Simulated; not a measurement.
# Electron bands of KLuS₂ by LDA, PBEsol and r²SCAN

KLuS₂ (space group R3̄m, No. 166), with a = 3.949 Å and c = 21.871 Å. The same cell and path were run with LDA, PBEsol and r²SCAN. Each set has its zero at its own valence-band top.

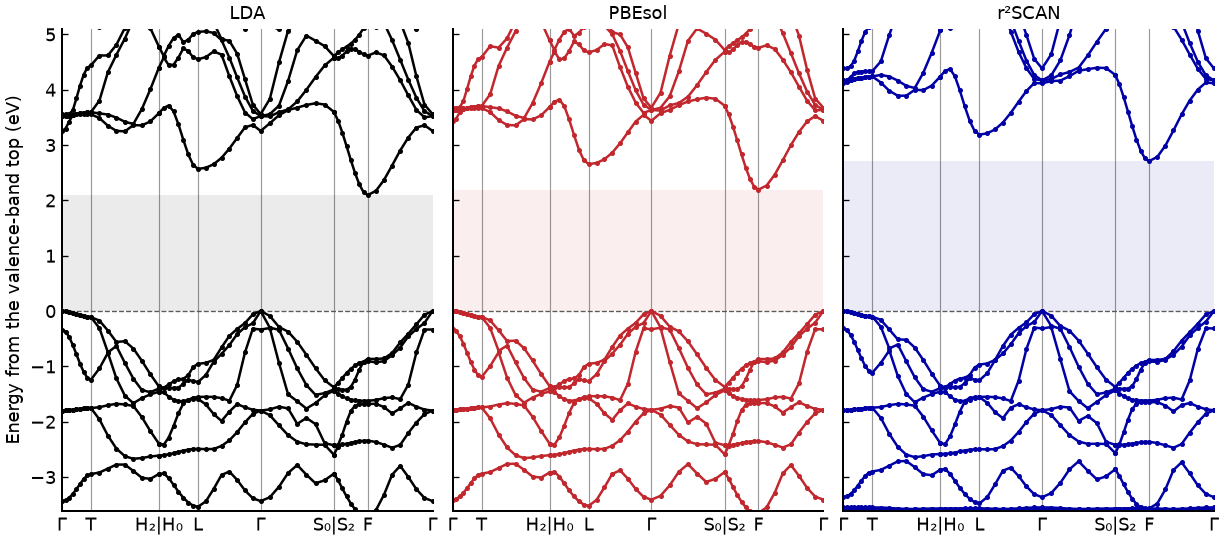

| functional | gap on the path (eV) | smallest vertical gap (eV) | valence top | conduction bottom |
| --- | --- | --- | --- | --- |
| LDA | 2.10 | 2.96 | Γ | F |
| PBEsol | 2.19 | 3.06 | Γ | F |
| r²SCAN | 2.71 | 3.59 | Γ | F |

r²SCAN gives the widest gap on this path, 2.71 eV, and LDA the narrowest, 2.10 eV: 0.61 eV apart. Both band edges stay at the same points.

Unless a measurement is named, the values are calculated.

Wall times of the underlying runs (KLuS2, 4 atoms, k-mesh 9×9×9), all on 2 threads of Intel Xeon Platinum 8488C (Sapphire Rapids), shared host:

| run | level | cutoff | dense mesh | wall time |
| --- | --- | --- | --- | --- |
| relaxation of atoms | PBEsol | 420 eV | – | 21 s |
| SCF, dense-mesh levels and bands, from a saved state | PBEsol | 420 eV | 18×18×18 | 26 s |
| SCF | r2SCAN | 500 eV | – | 11 s |
| SCF, dense-mesh levels and bands, from a saved state | r2SCAN | 500 eV | 18×18×18 | 41 s |
| SCF | LDA | 420 eV | – | 5.7 s |
| SCF, dense-mesh levels and bands, from a saved state | LDA | 420 eV | 18×18×18 | 24 s |
